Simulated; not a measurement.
**Geometry relaxation, with input and output: Ga3As3C (part 1 of 2)**

System: Ga3As3C (slab, 7 atoms in the cell).
Method: DFT PBE, scalar-relativistic, plane waves, PAW, PAW set soft_1, spin-polarised.

The structure derives from an entry of the Crystallography Open Database. The input holds or restrains some coordinates. Forces given for the steps count only the free coordinates. Figures and captions count atoms from 1; the log counts them from 0 in places.

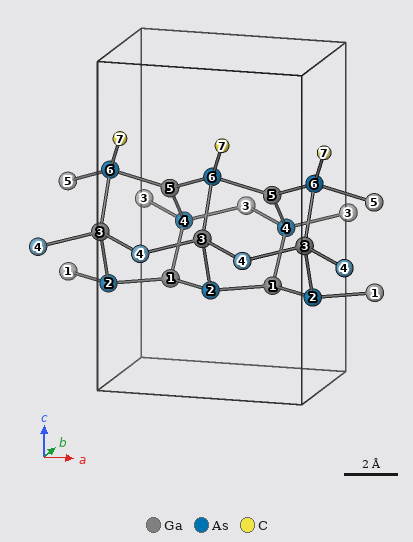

Figure 1. The structure as given in the input (ball-and-stick view of the 2 × 1 repeat of the cell, with the vacuum cut short, seen slightly off an axis; neighbours outside the cell are drawn fainter; atoms are numbered from 1 in the order of the input). An atom can appear more than once, as a periodic image.

## Results in brief

- outcome: converged under the restraints of the input
- electrons treated: 88
- free energy: −26162.6201 eV
- work function, top face: 6.12 eV
- work function, bottom face: 4.30 eV
- Fermi energy: −1.038 eV
- gap on the k-point mesh: none (metallic)
- net moment of the cell: 1.49 μB
- integrated absolute moment: 1.72 μB
- final volume: 464.40 Å³
- work function (upper face): 6.12 eV
- largest force (length of the vector) at the end, held atoms and coordinates included: 0.850 eV/Å
- hardware: 4 threads of Arm Neoverse V1, 24 GiB of memory available, shared host
- wall time: 1.8 min (CPU time 7.2 min)
- peak memory: 1.3 GiB

## The input
```yaml
crystal:
  lattice:
    - [4.0629609257, 0.0, 0.0]
    - [0.0, 5.7458944445, 0.0]
    - [0.0, 0.0, 19.892442258]
  atoms:
    - { symbol: Ga, position: [0.5, 0.5, 0.201081393] }
    - { symbol: As, position: [0.0, 0.25, 0.201081393] }
    - { symbol: Ga, position: [0.0, 0.0635978709, 0.3146195193] }
    - { symbol: As, position: [0.5, 0.8095619862, 0.2945554352] }
    - { symbol: Ga, position: [0.5, 0.4877934284, 0.3796180935] }
    - { symbol: As, position: [0.0, 0.2894090607, 0.421890995] }
    - { symbol: C, position: [0.1666666667, 1.122742394, 0.496284081], spin: 2.0 }
basis:
  ecutwfc: 420
kpoints:
  mp_grid: { grid: [7, 5, 1] }
hamiltonian:
  xc: pbe
  pseudopotentials: { kind: paw, paw: { folder: soft_1 } }
scf:
  occupations: { method: gaussian, width: 0.05 }
output:
  forces: true
  eigenvalues: true
  populations: true
magnetization:
  spin_polarized: true
relax:
  adjacent_minimum: "off"
  f_tol: 0.025
  max_steps: 16
  constraints: [{ sites: [0, 1, 2, 3, 4, 5] }, { sites: [6], fix: xy }]
efield:
  axis: 3
  dipole_correction: true
  ramp_width: 0.04
```

Launched with:
```bash
dft run input.yaml --threads 4 --pin off --max-ram 12288MiB --backend cpu --events-out ev --progress --plain --runs-dir out
```

## Output
```
Engine: dft, aarch64-unknown-linux-gnu
Pseudopotentials: kind: paw
Pseudopotential: Ga, paw, valence charge 13, recommended cutoff 420 eV (normal), [file]
Pseudopotential: As, paw, valence charge 15, recommended cutoff 420 eV (normal), [file]
Pseudopotential: C, paw, valence charge 4, recommended cutoff 420 eV (normal), [file]
Functional definition: PBE
  parameter kappa = 0.804
  parameter beta = 0.06672455060314922
  exchange = pbe_x(kappa = kappa, mu = beta*pi^2/3)
  correlation = pbe_c(beta = beta)
Crystal: 7 atoms, lattice volume = 464.396 Å³
Basis set: ecut = 420 eV, 9113 PW (Γ), exchange–correlation on 60×80×270 points (8 copies of the dense FFT grid, shifted against one another)
Bands: 54, of which v1, the nominal top of the filled ones, is band 44 counted from 1 (43 counted from 0)
Symmetry: 1 space group operations
k-points: 18 of 35 (time reversal used)
Non-local potential: Ga, projectors of the file, l = 0: 2, l = 1: 2, l = 2: 3, l = 3: 1
Non-local potential: As, projectors of the file, l = 0: 2, l = 1: 2, l = 2: 3, l = 3: 1
Non-local potential: C, projectors of the file, l = 0: 2, l = 1: 2, l = 2: 1
PAW form: soft (Blöchl's): semilocal exchange-correlation on the pseudo side does not see the compensation charge
PAW one-centre angular grid: Ga, 590 points (default); XC on 64 Gauss nodes
PAW one-centre angular grid: As, 590 points (default); XC on 64 Gauss nodes
PAW one-centre angular grid: C, 110 points (default); XC on 64 Gauss nodes
Initial density: superposition of atomic densities (neutral atoms: chi_scale 0, normalization atom)
Starting moments: Σ|m| = 2 μB on 1 of 7 sites
Initial wavefunctions: pseudopotential atomic-orbital guess
Functional: x = pbe(κ = 0.804, μ = 0.2195149727645171), c = pbe(β = 0.06672455060314922)
SCF iter   1: F=—  HF=-26163.918445 eV  |F-HF|=—  |Δ(HF+E_count)|=         —  Δρ=1.61e-2 (↑1.36e-2 ↓1.61e-2)  dr2=8.83e0  dr2_m=1.11e-1  M=2.000 μB ∫|m|=2.139 μB  β_m=0.30  ethr=3.10e-3  p=0.000 e·Å  D=2.00e-6 V/Å  ΔV_dip=-0.00 eV  dr2_dipole=1.49e0  V_vac-E_F(+/−)=5.96/5.96 eV  ⟨swp⟩=7.0  Hψ=7963  notcnv=0  defer=7
efield: sawtooth ramp at fractional position 0.8287 (placed from the atoms, in the widest stretch of the axis that holds none; the zero of the levels goes with the place), width 0.0400; the density the first Hamiltonian is built on has a dipole p = 0.000 e·Å; the dipole correction subtracts the counter field D = 2.00e-6 V/Å, which shifts the + side's vacuum level by -0.00 eV against the − side's; the planar-averaged density in the ramp window peaks in size at 2.6e-6 e/Å³
preconditioner: auto → Resta (q_TF=auto, 2.068 Å⁻¹)  ε∞=2.0  [insulator: Δε(μ)=0.265 eV  Ē_g=12.845 eV  σ=0.050 eV  W_gap=1.00  n_scr=72 (ndim 8)  ℏωp=13.1 eV  f_vac=0.590  D(μ)=0.00/eV (n_scr^D=0)  ε∞_Penn≈2.0  vacuum switching on, ρ_ref=1.2e-2 e/Å³]
spin=Collinear: Resta preconditioning applied to the charge; magnetization (m = ρ↑ − ρ↓) channel mixes plain (no charge-response kernel on spin).
SCF iter   2: F=—  HF=-26164.505439 eV  |F-HF|=—  |Δ(HF+E_count)|=   5.87e-1  Δρ=2.92e-2 (↑2.92e-2 ↓9.36e-3)  dr2=4.58e1  dr2_m=8.06e-1  M=0.181 μB ∫|m|=0.669 μB  β_m=0.30  ethr=3.10e-3  p=-0.487 e·Å  D=-1.90e-1 V/Å  ΔV_dip=3.78 eV  dr2_dipole=1.94e1  V_vac-E_F(+/−)=7.55/3.77 eV  ⟨swp⟩=3.4  Hψ=3059  notcnv=0  defer=160  κ⁻¹=1.0e0(r=1)
preconditioner: auto → LDOS  [metal: Δε(μ)=0.034 eV  Ē_g=13.363 eV  σ=0.050 eV  W_gap=0.34  n_scr=72 (ndim 8)  ℏωp=13.1 eV  f_vac=0.594  D(μ)=3.40/eV (n_scr^D=12)]
spin=Collinear: LDOS preconditioning applied to the charge; magnetization (m = ρ↑ − ρ↓) channel mixes plain (no charge-response kernel on spin).
SCF iter   3: F=—  HF=-26162.935824 eV  |F-HF|=—  |Δ(HF+E_count)|=    1.57e0  Δρ=9.25e-3 (↑9.25e-3 ↓8.91e-3)  dr2=2.78e0  dr2_m=6.69e-2  M=1.882 μB ∫|m|=1.992 μB  β_m=1.00  ethr=3.10e-3  p=-0.112 e·Å  D=-4.35e-2 V/Å  ΔV_dip=0.86 eV  dr2_dipole=4.56e-1  V_vac-E_F(+/−)=6.11/5.24 eV  ⟨swp⟩=3.0  Hψ=2894  notcnv=0  defer=142  κ⁻¹=1.6e-3(r=2)
SCF iter   4: F=—  HF=-26162.669560 eV  |F-HF|=—  |Δ(HF+E_count)|=   2.66e-1  Δρ=6.51e-3 (↑6.51e-3 ↓2.27e-3)  dr2=1.27e0  dr2_m=3.87e-2  M=1.425 μB ∫|m|=1.583 μB  β_m=0.30  ethr=3.10e-3  p=-0.258 e·Å  D=-1.01e-1 V/Å  ΔV_dip=2.00 eV  dr2_dipole=3.69e-1  V_vac-E_F(+/−)=6.33/4.33 eV  ⟨swp⟩=3.0  Hψ=2870  notcnv=0  defer=142  κ⁻¹=9.7e-5(r=3)
SCF iter   5: F=—  HF=-26162.630955 eV  |F-HF|=—  |Δ(HF+E_count)|=   3.86e-2  Δρ=2.53e-3 (↑2.53e-3 ↓1.94e-3)  dr2=3.20e-1  dr2_m=5.41e-3  M=1.700 μB ∫|m|=1.844 μB  β_m=1.00  ethr=1.45e-3  p=-0.189 e·Å  D=-7.37e-2 V/Å  ΔV_dip=1.47 eV  dr2_dipole=1.19e-1  V_vac-E_F(+/−)=6.05/4.58 eV  ⟨swp⟩=2.8  Hψ=2152  notcnv=0  defer=142  κ⁻¹=8.3e-5(r=4)
SCF iter   6: F=—  HF=-26162.617993 eV  |F-HF|=—  |Δ(HF+E_count)|=   1.30e-2  Δρ=1.02e-3 (↑1.02e-3 ↓8.39e-4)  dr2=8.74e-2  dr2_m=6.49e-4  M=1.645 μB ∫|m|=1.813 μB  β_m=1.00  ethr=3.64e-4  p=-0.219 e·Å  D=-8.51e-2 V/Å  ΔV_dip=1.69 eV  dr2_dipole=3.70e-2  V_vac-E_F(+/−)=6.09/4.39 eV  ⟨swp⟩=2.1  Hψ=2482  notcnv=0  defer=139  κ⁻¹=1.4e-5(r=5)
SCF iter   7: F=—  HF=-26162.616794 eV  |F-HF|=—  |Δ(HF+E_count)|=   1.20e-3  Δρ=5.59e-4 (↑5.59e-4 ↓4.33e-4)  dr2=2.47e-3  dr2_m=7.05e-4  M=1.547 μB ∫|m|=1.755 μB  β_m=0.30  ethr=9.94e-5  p=-0.236 e·Å  D=-9.20e-2 V/Å  ΔV_dip=1.83 eV  dr2_dipole=4.37e-5  V_vac-E_F(+/−)=6.14/4.31 eV  ⟨swp⟩=1.8  Hψ=1849  notcnv=0  defer=139  κ⁻¹=1.3e-6(r=6)
SCF iter   8: F=—  HF=-26162.618385 eV  |F-HF|=—  |Δ(HF+E_count)|=   1.59e-3  Δρ=3.58e-4 (↑2.31e-4 ↓3.58e-4)  dr2=3.55e-3  dr2_m=2.19e-4  M=1.559 μB ∫|m|=1.764 μB  β_m=1.00  ethr=2.81e-6  p=-0.235 e·Å  D=-9.14e-2 V/Å  ΔV_dip=1.82 eV  dr2_dipole=1.38e-3  V_vac-E_F(+/−)=6.13/4.31 eV  ⟨swp⟩=2.0  Hψ=2306  notcnv=0  defer=139  κ⁻¹=7.3e-7(r=7)
SCF iter   9: F=—  HF=-26162.619330 eV  |F-HF|=—  |Δ(HF+E_count)|=   9.46e-4  Δρ=3.07e-4 (↑3.07e-4 ↓1.77e-4)  dr2=6.65e-4  dr2_m=2.14e-4  M=1.514 μB ∫|m|=1.742 μB  β_m=0.30  ethr=2.81e-6  p=-0.238 e·Å  D=-9.26e-2 V/Å  ΔV_dip=1.84 eV  dr2_dipole=1.22e-4  V_vac-E_F(+/−)=6.13/4.29 eV  ⟨swp⟩=2.0  Hψ=2275  notcnv=0  defer=139  κ⁻¹=1.4e-7(r=8)
SCF iter  10: F=—  HF=-26162.619542 eV  |F-HF|=—  |Δ(HF+E_count)|=   2.12e-4  Δρ=2.25e-4 (↑2.25e-4 ↓1.41e-4)  dr2=2.78e-4  dr2_m=1.28e-4  M=1.512 μB ∫|m|=1.741 μB  β_m=0.30  ethr=7.55e-7  p=-0.237 e·Å  D=-9.24e-2 V/Å  ΔV_dip=1.84 eV  dr2_dipole=4.45e-5  V_vac-E_F(+/−)=6.13/4.29 eV  ⟨swp⟩=1.2  Hψ=1882  notcnv=0  defer=139  κ⁻¹=1.2e-7(r=8)
SCF iter  11: F=—  HF=-26162.619662 eV  |F-HF|=—  |Δ(HF+E_count)|=   1.20e-4  Δρ=1.22e-4 (↑1.22e-4 ↓1.17e-4)  dr2=1.30e-5  dr2_m=5.88e-5  M=1.512 μB ∫|m|=1.742 μB  β_m=1.20  ethr=3.16e-7  p=-0.237 e·Å  D=-9.22e-2 V/Å  ΔV_dip=1.83 eV  dr2_dipole=1.38e-6  V_vac-E_F(+/−)=6.13/4.29 eV  ⟨swp⟩=2.0  Hψ=2061  notcnv=0  defer=139
Mixer restart at iter 11: flushing history
spin-set hold released at iteration 11 (site moments contracting): the magnetisation degrees of freedom join the quasi-Newton model from the next iteration; the mixer history was flushed
SCF iter  12: F=—  HF=-26162.619875 eV  |F-HF|=—  |Δ(HF+E_count)|=   2.13e-4  Δρ=1.48e-4 (↑1.48e-4 ↓6.17e-5)  dr2=3.51e-4  dr2_m=3.29e-5  M=1.493 μB ∫|m|=1.735 μB  β_m=0.30  ethr=1.48e-8  p=-0.237 e·Å  D=-9.23e-2 V/Å  ΔV_dip=1.84 eV  dr2_dipole=9.92e-5  V_vac-E_F(+/−)=6.13/4.29 eV  ⟨swp⟩=14.8  Hψ=9098  notcnv=0
density mixer auto → msr1: a metal under ldos (density of states about μ 0.57 of a free-electron gas's, 72 screened modes)
SCF iter  13: F=—  HF=-26162.619887 eV  |F-HF|=—  |Δ(HF+E_count)|=   1.18e-5  Δρ=1.35e-4 (↑1.35e-4 ↓5.61e-5)  dr2=2.93e-4  dr2_m=2.74e-5  M=1.493 μB ∫|m|=1.734 μB  β_m=0.65  ethr=1.48e-8  p=-0.237 e·Å  D=-9.22e-2 V/Å  ΔV_dip=1.83 eV  dr2_dipole=8.18e-5  V_vac-E_F(+/−)=6.13/4.29 eV  ⟨swp⟩=1.6  Hψ=1983  notcnv=0
SCF iter  14: F=—  HF=-26162.619909 eV  |F-HF|=—  |Δ(HF+E_count)|=   2.20e-5  Δρ=6.77e-5 (↑6.77e-5 ↓3.22e-5)  dr2=6.95e-5  dr2_m=7.10e-6  M=1.491 μB ∫|m|=1.733 μB  β_m=0.82  ethr=1.48e-8  p=-0.236 e·Å  D=-9.20e-2 V/Å  ΔV_dip=1.83 eV  dr2_dipole=1.79e-5  V_vac-E_F(+/−)=6.12/4.29 eV  ⟨swp⟩=2.4  Hψ=2329  notcnv=0
SCF iter  15: F=—  HF=-26162.619924 eV  |F-HF|=—  |Δ(HF+E_count)|=   1.54e-5  Δρ=1.95e-5 (↑1.95e-5 ↓1.60e-5)  dr2=5.72e-6  dr2_m=8.36e-7  M=1.490 μB ∫|m|=1.734 μB  β_m=0.78  ethr=1.48e-8  p=-0.236 e·Å  D=-9.20e-2 V/Å  ΔV_dip=1.83 eV  dr2_dipole=1.42e-6  V_vac-E_F(+/−)=6.12/4.29 eV  ⟨swp⟩=5.6  Hψ=7687  notcnv=0
SCF iter  16: F=-26162.619926 eV  HF=-26162.619927 eV  |F-HF|=8.99e-7  |Δ(HF+E_count)|=   2.70e-6  Δρ=9.26e-6 (↑9.26e-6 ↓8.44e-6)  dr2=7.62e-7  dr2_m=1.73e-7  M=1.489 μB ∫|m|=1.734 μB  ethr=6.50e-9  p=-0.236 e·Å  D=-9.19e-2 V/Å  ΔV_dip=1.83 eV  dr2_dipole=8.37e-8  V_vac-E_F(+/−)=6.12/4.30 eV  ⟨swp⟩=6.5  Hψ=6780  notcnv=0
SCF 1 converged in 16 iterations: F = -26162.619926 eV  dr2 = 7.62e-7
  greatest PAW one-centre occupation: 0.999 electrons in one spin orbital (limit 2), on the As atom at site 5 (counted from 0), in its partial waves of l = 2
relax step   1: F+E_penalty+E_count = -26162.61992613 eV  Δ(F+E_penalty+E_count) = +0.000e0 eV  max|allowed force component| = 5.163e-2 eV/Å  Δτ_max = 0.0000 Å  (16 SCF iters, dr2 threshold 1.56e-5 eV, accepted)
Initial density: handed on by an earlier stage of this run
Starting moments: Σ|m| = 2 μB on 1 of 7 sites; this step starts from the density that it was given
Initial wavefunctions: those handed on with the density
iter 1 solved again at ethr=2.77e-7 eV; its pass at ethr=3.10e-3 eV (dr2=2.43e-4 eV) is discarded
SCF iter   1: F=—  HF=-26162.620007 eV  |F-HF|=—  |Δ(HF+E_count)|=         —  Δρ=7.97e-5 (↑7.97e-5 ↓7.31e-5)  dr2=2.42e-4  dr2_m=8.69e-6  M=1.486 μB ∫|m|=1.732 μB  β_m=1.20  ethr=2.77e-7  p=-0.236 e·Å  D=-9.19e-2 V/Å  ΔV_dip=1.83 eV  dr2_dipole=5.97e-5  V_vac-E_F(+/−)=6.12/4.29 eV  ⟨swp⟩=1.1  Hψ=4828  notcnv=0
efield: sawtooth ramp at fractional position 0.8287 (handed on by an earlier solve), width 0.0400; the density the first Hamiltonian is built on has a dipole p = -0.236 e·Å; the dipole correction subtracts the counter field D = -9.19e-2 V/Å, which shifts the + side's vacuum level by +1.83 eV against the − side's; the planar-averaged density in the ramp window peaks in size at 2.8e-6 e/Å³
preconditioner: auto → LDOS  [metal: Δε(μ)=0.012 eV  Ē_g=13.206 eV  σ=0.050 eV  W_gap=0.13  n_scr=72 (ndim 8)  ℏωp=13.1 eV  f_vac=0.608  D(μ)=3.38/eV (n_scr^D=12)]
spin=Collinear: LDOS preconditioning applied to the charge; magnetization (m = ρ↑ − ρ↓) channel mixes plain (no charge-response kernel on spin).
SCF iter   2: F=—  HF=-26162.620011 eV  |F-HF|=—  |Δ(HF+E_count)|=   4.56e-6  Δρ=5.39e-5 (↑5.39e-5 ↓5.12e-5)  dr2=1.79e-4  dr2_m=3.38e-7  M=1.484 μB ∫|m|=1.732 μB  β_m=0.37  ethr=2.75e-7  p=-0.236 e·Å  D=-9.19e-2 V/Å  ΔV_dip=1.83 eV  dr2_dipole=4.66e-5  V_vac-E_F(+/−)=6.12/4.29 eV  ⟨swp⟩=1.6  Hψ=1935  notcnv=0
density mixer auto → msr1: a metal under ldos (density of states about μ 0.57 of a free-electron gas's, 72 screened modes)
SCF iter   3: F=—  HF=-26162.619984 eV  |F-HF|=—  |Δ(HF+E_count)|=   2.76e-5  Δρ=5.93e-5 (↑4.35e-5 ↓5.93e-5)  dr2=5.90e-5  dr2_m=6.97e-6  M=1.483 μB ∫|m|=1.732 μB  β_m=0.69  ethr=2.04e-7  p=-0.236 e·Å  D=-9.18e-2 V/Å  ΔV_dip=1.83 eV  dr2_dipole=1.53e-5  V_vac-E_F(+/−)=6.12/4.29 eV  ⟨swp⟩=2.0  Hψ=2019  notcnv=0
SCF iter   4: F=—  HF=-26162.620030 eV  |F-HF|=—  |Δ(HF+E_count)|=   4.61e-5  Δρ=1.94e-5 (↑1.85e-5 ↓1.94e-5)  dr2=1.63e-6  dr2_m=1.34e-6  M=1.487 μB ∫|m|=1.735 μB  β_m=0.71  ethr=6.70e-8  p=-0.236 e·Å  D=-9.18e-2 V/Å  ΔV_dip=1.83 eV  dr2_dipole=3.59e-7  V_vac-E_F(+/−)=6.12/4.30 eV  ⟨swp⟩=2.0  Hψ=2299  notcnv=0
SCF iter   5: F=—  HF=-26162.620033 eV  |F-HF|=—  |Δ(HF+E_count)|=   2.80e-6  Δρ=1.67e-5 (↑1.67e-5 ↓1.12e-5)  dr2=2.10e-6  dr2_m=7.05e-7  M=1.489 μB ∫|m|=1.735 μB  β_m=0.76  ethr=1.85e-9  p=-0.236 e·Å  D=-9.18e-2 V/Å  ΔV_dip=1.83 eV  dr2_dipole=6.90e-7  V_vac-E_F(+/−)=6.12/4.30 eV  ⟨swp⟩=2.0  Hψ=2667  notcnv=0
SCF iter   6: F=—  HF=-26162.620034 eV  |F-HF|=—  |Δ(HF+E_count)|=   1.25e-6  Δρ=9.34e-6 (↑9.34e-6 ↓4.08e-6)  dr2=1.63e-6  dr2_m=1.09e-7  M=1.490 μB ∫|m|=1.736 μB  β_m=0.71  ethr=1.85e-9  p=-0.236 e·Å  D=-9.19e-2 V/Å  ΔV_dip=1.83 eV  dr2_dipole=5.06e-7  V_vac-E_F(+/−)=6.12/4.30 eV  ⟨swp⟩=2.0  Hψ=2667  notcnv=0
iter 7 did not close the SCF: its close was put off for a magnetic moment that had not settled (scf_convergence_deferred on its scf_iter line)
SCF iter   7: F=-26162.620034 eV  HF=-26162.620034 eV  |F-HF|=5.20e-8  |Δ(HF+E_count)|=   8.64e-8  Δρ=2.01e-6 (↑2.01e-6 ↓1.57e-6)  dr2=6.21e-8  dr2_m=7.40e-9  M=1.490 μB ∫|m|=1.736 μB  β_m=0.77  ethr=1.14e-10  p=-0.236 e·Å  D=-9.19e-2 V/Å  ΔV_dip=1.83 eV  dr2_dipole=1.09e-8  V_vac-E_F(+/−)=6.12/4.30 eV  ⟨swp⟩=6.8  Hψ=7853  notcnv=0
SCF iter   8: F=-26162.620034 eV  HF=-26162.620034 eV  |F-HF|=1.26e-8  |Δ(HF+E_count)|=   9.82e-8  Δρ=6.09e-7 (↑6.09e-7 ↓5.87e-7)  dr2=2.81e-9  dr2_m=1.10e-9  M=1.490 μB ∫|m|=1.736 μB  ethr=7.06e-11  p=-0.236 e·Å  D=-9.19e-2 V/Å  ΔV_dip=1.83 eV  dr2_dipole=1.75e-11  V_vac-E_F(+/−)=6.12/4.30 eV  ⟨swp⟩=3.8  Hψ=6407  notcnv=0
SCF 2 converged in 8 iterations: F = -26162.620034 eV  dr2 = 2.81e-9
relax step   2: F+E_penalty+E_count = -26162.62003405 eV  Δ(F+E_penalty+E_count) = -1.079e-4 eV  max|allowed force component| = 3.052e-2 eV/Å  Δτ_max = 0.0026 Å  (8 SCF iters, accepted)
```
